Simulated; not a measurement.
# Exchange in CdCr₂S₄, computed in two ways

CdCr₂S₄ (space group Fd3̄m, No. 227), a = 10.217 Å. Both sets of couplings belong to the same ferromagnetic state, computed with PBEsol+U (a plane-wave cutoff of 420 eV and 6 × 6 × 6 k-points), with U = 3.5 eV on Cr d. One comes from small turns of the moments, whose directions were held while everything else could respond; the other from the magnetic force theorem: the moments turn rigidly by small angles and nothing else responds. Energies follow E = −Σ J(ij) e(i)·e(j) with each pair counted twice, so J > 0 favours parallel moments.

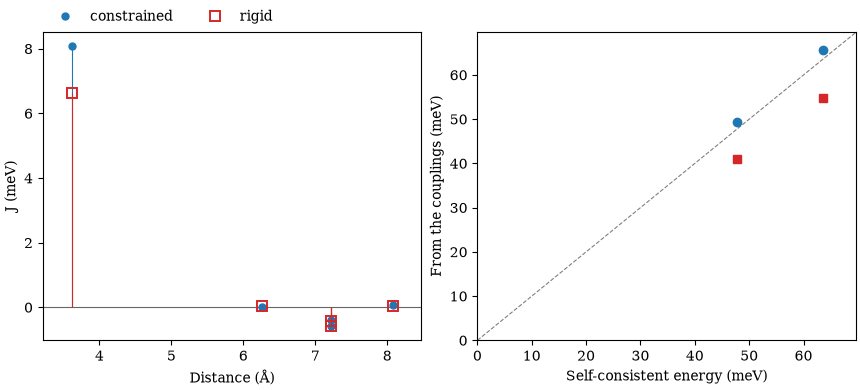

At 3.61 Å, where coupling is strongest, J is 8.07 meV with constrained and 6.64 meV with rigid moments. The second plot sets the energies of two other collinear orders, as the couplings predict them, against self-consistent runs (all per magnetic atom and from this state). The constrained set is off by 2.12 meV at most, the rigid one by 8.79 meV, and the constrained set is closer for every order. Rigid moments are the cheaper approximation; they can miss the size of a coupling and at times its sign. The measured Curie temperature is about 85 K (arXiv:0907.5087).

Run times and hardware (PBEsol+U, spin-polarised, Cr2CdS4, 14 atoms, k-mesh 6×6×6, cutoff 420 eV), all on 4 threads of Arm Neoverse V2, shared host:

| run | runs | wall time |
| --- | --- | --- |
| SCF | 2 | 62 to 64 s each |
| SCF, exchange couplings and bands, from a saved state | 2 | 81 s to 18 min each |

Each time is that of one step. Some steps read the files of earlier runs, which need not all be listed here.
